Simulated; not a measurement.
**Energy of TiAl along a shift of atoms along one path**

System: TiAl (Amm2, 2 atoms in the cell).
Method: DFT r2SCAN, scalar-relativistic, plane waves, PAW, no spin polarisation.

The 9 runs differ only in the geometry, by a shift of atoms along one path in a fixed cell. The shift s is measured from run 5: Al2 moves along the Cartesian direction (0.00, 1.00, 0.00), and Ti1 with it in fixed proportion. The structure derives from a Materials Project entry.

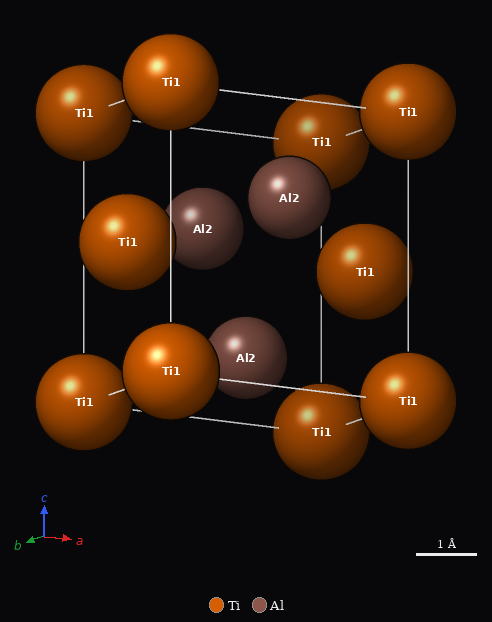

Figure 1. The structure of run 5 (spheres-only view of the cell 2 times as large as that of the calculation, set on its symmetry axes, seen at an oblique angle; atoms are numbered from 1 in the order of the input). An atom can appear more than once, as a periodic image.

## Input of run 5
```yaml
crystal:
  lattice:
    - [2.8685970537, 0.0, 0.0]
    - [-1.4342985268, 2.4842779217, 0.0]
    - [0.0, 0.0, 4.6338675686]
  atoms:
    - { symbol: Ti, position: [-0.0056724455, -0.0113448909, 0.0] }
    - { symbol: Al, position: [0.3433966196, 0.6867932393, 0.5] }
basis:
  ecutwfc: 500
kpoints:
  mp_grid: { grid: [24, 24, 14] }
hamiltonian:
  xc: r2scan
scf:
  occupations: { method: gaussian, width: 0.15 }
output:
  forces: true
  stress: true
  eigenvalues: true
```

Command:
```bash
dft run input.yaml --threads 2 --pin off --max-ram 5120MiB --backend cpu --events-out ev --progress --plain --runs-dir out
```

Lattice vectors (Å) and fractional positions of run 5:
```
   2.868597    0.000000    0.000000
  -1.434299    2.484278    0.000000
   0.000000    0.000000    4.633868
Ti -0.005672 -0.011345  0.000000
Al  0.343397  0.686793  0.500000
```

Run 3 differs from it as follows:
```diff
-    - { symbol: Ti, position: [-0.0056724455, -0.0113448909, 0.0] }
-    - { symbol: Al, position: [0.3433966196, 0.6867932393, 0.5] }
+    - { symbol: Ti, position: [0.0113448909, 0.0226897818, 0.0] }
+    - { symbol: Al, position: [0.3132067607, 0.6264135214, 0.5] }
```

## Results, with one run withheld

| run | shift s of Al2 (Å) | free energy per atom, from the lowest run given (meV) | pressure (GPa) | force along the path (eV/Å) |
| --- | --- | --- | --- | --- |
| 1 | −0.2500 | 63.37 | 1.08 | 1.426 |
| 2 | −0.2000 | 32.81 | 0.59 | 1.022 |
| 3 | −0.1500 | ? | ? | ? |
| 4 | −0.1000 | 0.45 | 0.07 | 0.297 |
| 5 | 0.0000 | 0.00 | 0.06 | −0.243 |
| 6 | 0.0500 | 8.51 | 0.21 | −0.428 |
| 7 | 0.1000 | 20.90 | 0.42 | −0.554 |
| 8 | 0.1250 | 28.09 | 0.55 | −0.595 |
| 9 | 0.1500 | 35.70 | 0.68 | −0.622 |

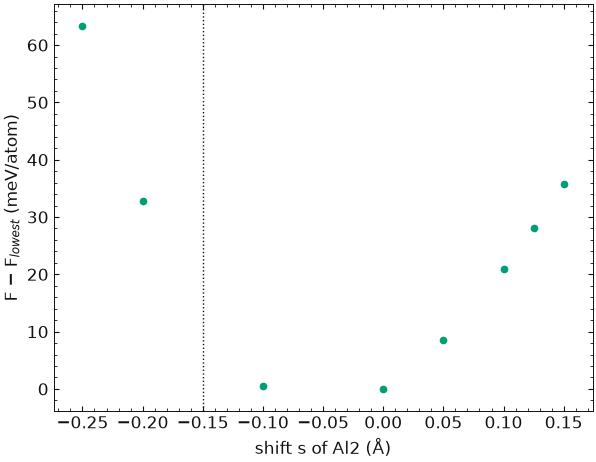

Figure 2. Free energy per atom of the runs given; the dotted line marks run 3.

Fit the runs given and predict run 3.

A cubic polynomial in the coordinate, fitted to the 8 runs given, misses them by at most 0.27 meV per atom. With x = s + 0.0156, it reads F = −1.4697 + 83.746 x + 1138.1 x² − 1714.4 x³ (meV per atom). At run 3 it gives 11.99 meV per atom, and the run itself gives 12.09. The slope of the fit gives a force −dF/ds of 0.630 eV/Å along the path (summed over the atoms that move), and the printed forces give 0.641 eV/Å. The fit has its minimum at s = −0.0498 Å.

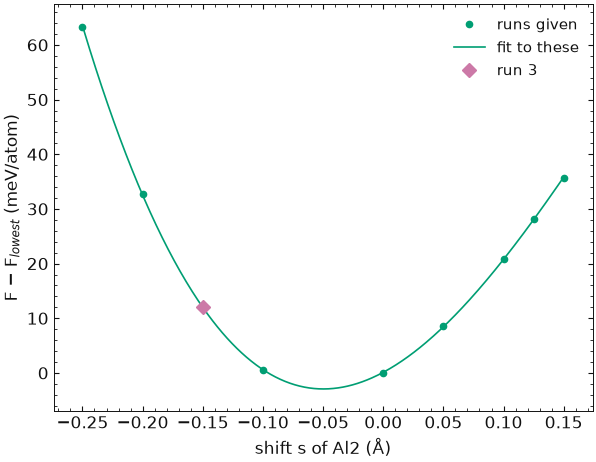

Figure 3. The fit and the withheld run.

## Output, shortened to warnings, some set-up lines, iterations and results (run 3)
```
Basis set: ecut = 500 eV, 833 PW (Γ), exchange–correlation on 96×96×144 points (64 copies of the dense FFT grid, shifted against one another)
Symmetry: 4 space group operations
k-points: 1256 of 8064 (time reversal used)
Initial density: superposition of atomic densities (neutral atoms: chi_scale 0, normalization atom), corrected by the library's trained network
[...]
SCF iter   1: F=—  HF=-3045.301455 eV  |F-HF|=—  |Δ(HF+E_count)|=         —  Δρ=1.79e-2  dr2=1.53e-1  dr2_τ=1.43e-2  ethr=1.77e-3  ⟨swp⟩=5.0  Hψ=76282  notcnv=0
SCF iter   2: F=—  HF=-3045.309377 eV  |F-HF|=—  |Δ(HF+E_count)|=   7.92e-3  Δρ=3.83e-3  dr2=3.30e-3  dr2_τ=1.84e-3  ethr=1.02e-3  ⟨swp⟩=3.0  Hψ=37438  notcnv=0  defer=210
SCF iter   3: F=—  HF=-3045.310152 eV  |F-HF|=—  |Δ(HF+E_count)|=   7.76e-4  Δρ=1.95e-3  dr2=6.77e-4  dr2_τ=1.07e-4  ethr=2.20e-5  ⟨swp⟩=2.0  Hψ=21487  notcnv=0  defer=210
SCF iter   4: F=—  HF=-3045.310695 eV  |F-HF|=—  |Δ(HF+E_count)|=   5.42e-4  Δρ=2.60e-4  dr2=1.60e-5  dr2_τ=1.55e-6  ethr=4.51e-6  ⟨swp⟩=2.9  Hψ=24546  notcnv=0  defer=210
SCF iter   5: F=—  HF=-3045.310707 eV  |F-HF|=—  |Δ(HF+E_count)|=   1.25e-5  Δρ=7.92e-5  dr2=6.66e-6  dr2_τ=1.20e-7  ethr=1.07e-7  ⟨swp⟩=2.5  Hψ=21936  notcnv=0  defer=210
SCF iter   6: F=-3045.310706 eV  HF=-3045.310706 eV  |F-HF|=5.97e-10  |Δ(HF+E_count)|=   1.19e-6  Δρ=1.37e-5  dr2=3.14e-8  dr2_τ=5.51e-9  ethr=6.67e-10  ⟨swp⟩=4.1  Hψ=55451  …
SCF 1 converged in 6 iterations: F = -3045.310706 eV  dr2 = 3.14e-8
SCF converged after 6 iterations
Free energy (F): -3045.310706 eV
Harris-Foulkes:  -3045.310706 eV  (|F-HF|=5.97e-10)
Internal energy: -3045.283965 eV  (E = F + TS)
E sigma→0 (E₀):  -3045.297336 eV
Entropy (-TS):   -0.026741 eV (-13.370 meV/atom)
Fermi energy:    10.523239 eV
--- Per-component energies (eV) ---
  E_band       = -182.353129
  E_kinetic    = 295.993408
  E_local      = -1143.972831  (includes V_loc(G=0)·N_el)
  E_nonlocal   = 17.187186
  E_hartree    = 493.012807
  E_xc         = -129.904305
  E_vxc        = -164.274006  (∫ρ·V_xc dr)
  E_paw        = -1530.005907  (= ΣΔE_a)
  E_vpaw       = -183.643636  (= ΣTr[D̂ρ^β])
  E_aug_tail   = 0.000089  (compensation charges beyond the density's cutoff)
  E_vtau       = 10.330994  (kinetic-family band-sum trace: ∫τ·v_τ [+ j·A + Jᵃ·Aᵃ] dr)
  E_ewald      = -1047.280847
  E_core_change = -0.313565  (= ΣΔE_core)
  E_smearing   = -0.026741  (= −TS)
  E_closure    = 0.000000  (closes the sum)
  Σ components = -3045.310706   (vs F -3045.310706, Δ=0.00e0)
--- Forces (eV/Å), atoms counted from 1 ---
  atom   1  Ti    -0.00000000    -0.40997570     0.00000000
  atom   2  Al     0.00000000     0.40993701     0.00000000
  max |Σ_I F_I| component: 3.87e-5 eV/Å
--- Stress (GPa, compression-positive) ---
       -2.586687       0.000000       0.000000
        0.000000       2.665505       0.000000
        0.000000       0.000000       0.702919
  P = ⅓ Tr σ = 0.2606 GPa (2.606 kbar)
```

Time and hardware: 9 timed runs behind this (r2SCAN single point; inputs of 2 atoms) took 36 to 47 s of wall time each (median 40 s), on 2 threads of Intel Xeon Platinum 8259CL (Skylake/Cascade Lake). The hosts were shared with other jobs. The program was a development build.
